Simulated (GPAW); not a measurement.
# Diamond with and without local fields

Diamond (C), cubic, space group Fd3̄m (No. 227), a = 3.567 Å. GPAW computed the response with LDA, in the random-phase approximation with local fields, on a mesh of 17 × 17 × 17 k-points, with Lorentzian lines of 0.30 eV full width, widened afterwards by a Gaussian of 0.43 eV to dampen the ripples of the k-mesh.

The dashed curve comes from the same bands and matrix elements, but takes the inner field as uniform.

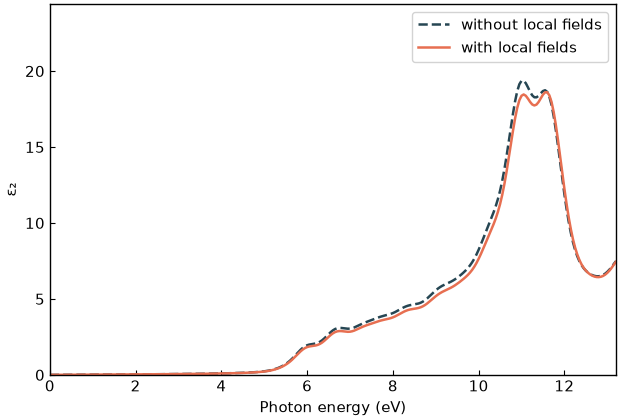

Local fields take the electrons' dielectric constant ε∞ from 5.95 to 5.81, a change of −2.4 %. Over the range shown they shrink the area under ε₂ by 4 %.

Weak waves in the curves can still stem from the k-mesh. The attraction between electron and hole is left out; it would move strength to lower energies. The smallest gap of all, 4.10 eV on the mesh, is indirect; the weak absorption that sets in there needs phonons and is missing here. LDA as a rule gives too small gaps, so direct absorption probably starts at a higher energy in the real crystal.

Wall times in the study that this comes from, which may hold more runs than are used here (GPAW, LDA, C, 2 atoms, cutoff 500 eV), all on 1 thread of Arm Neoverse V1, shared host:

| run | k-mesh | local-field cutoff | wall time |
| --- | --- | --- | --- |
| SCF | 11×11×11 | – | 4.3 s |
| states at fixed density | 17×17×17 | – | 16 s |
| dielectric function | 17×17×17 | 50 eV | 3.7 s |

Each time is that of one step. Some steps read the files of earlier runs, which need not all be listed here.
